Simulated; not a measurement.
# BAs (F-43m): optical mode 1 T2, singlet against strain, fitted and tested on a withheld row

System: BAs (F-43m), 1 B and 1 As in the cell. From the study “BAs (F-43m): modes against uniaxial strain along [001]”.

Method: DFT PBE, scalar-relativistic, plane waves, PAW; PAW set soft_1. Settings shared by all rows: cutoff 420 eV. These are harmonic frequencies at zero temperature: anharmonic shifts, linewidths and thermal expansion are left out. Only the zone centre was solved, so an instability at another wavevector cannot show here.

Without the LO-TO term; optical modes are counted from below at rest and tracked from member to member by their patterns, and modes that stay within 0.3 cm⁻¹ of each other stand once; labels, where given, are those at rest; the edges not held and the atoms are relaxed in each cell.

Computed values, one withheld:

```tsv
strain (%)	optical mode 1 T2, singlet (cm⁻¹)
-4	692.62
-3	689.52
-2	685.92
-1	681.82
0	677.20
1	?
2	666.52
3	660.46
4	653.93
```

What optical mode 1 T2, singlet should the row at strain = 1 % hold? Fit a suitable law to the other rows.

**Law.** A mode that keeps its pattern shifts smoothly with strain, linearly at first; a cubic holds the slope and its change. In symbols, ω = c0 + c1 x + c2 x² + c3 x³, x in %, with optical mode 1 T2, singlet in cm⁻¹.

**Fit.** Least squares on 8 rows gives c0 = 677.204, c1 = -4.8548, c2 = -0.24564 and c3 = 0.0011791.

```tsv
strain (%)	computed	fit	computed − fit
-4	692.62	692.617	0.003
-3	689.52	689.526	-0.006
-2	685.92	685.922	-0.002
-1	681.82	681.812	0.008
0	677.20	677.204	-0.004
2	666.52	666.521	-0.001
3	660.46	660.461	-0.001
4	653.93	653.930	0.000
```

At zero strain the mode shifts by -4.85 cm⁻¹, or -0.717 %, for each percent of strain.

**Prediction.** At strain = 1 % the law predicts 672.105 cm⁻¹. The computed value is 672.10 cm⁻¹, within one unit of its last digit of the prediction. The row lies between fitted rows, so this is an interpolation. The miss is of the size of the rounding of the printed values.

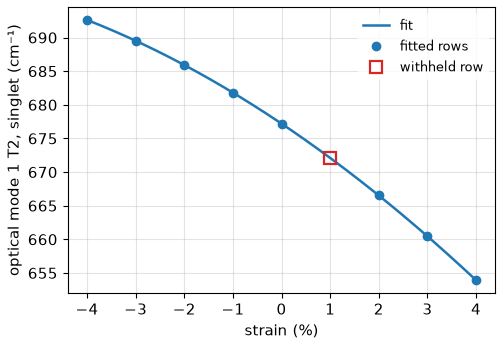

The rows, the fitted law and the withheld row.

Measured cost of this study's runs, whether or not they are used above (PBE, BAs, 2 atoms, cutoff 420 eV), all on 4 threads of Arm Neoverse V2, shared host:

| run | k-mesh | runs | wall time |
| --- | --- | --- | --- |
| cell relaxation | 10×10×10 | 1 | 2.1 s |
| cell relaxation | 12×12×12 | 9 | 2.5 to 5.8 s each |
| DFPT phonons | 12×12×12 | 9 | 19 to 69 s each |

[Logs are printed without paths, hosts, clocks, repeated set-up lines and the standing remarks that a program may print on its own settings, such as how far it seeks lower states.]

[Hosts, paths, dates, database ids (printed as entryN), source tags and the programs' standing remarks are cut or masked in the printed files.]
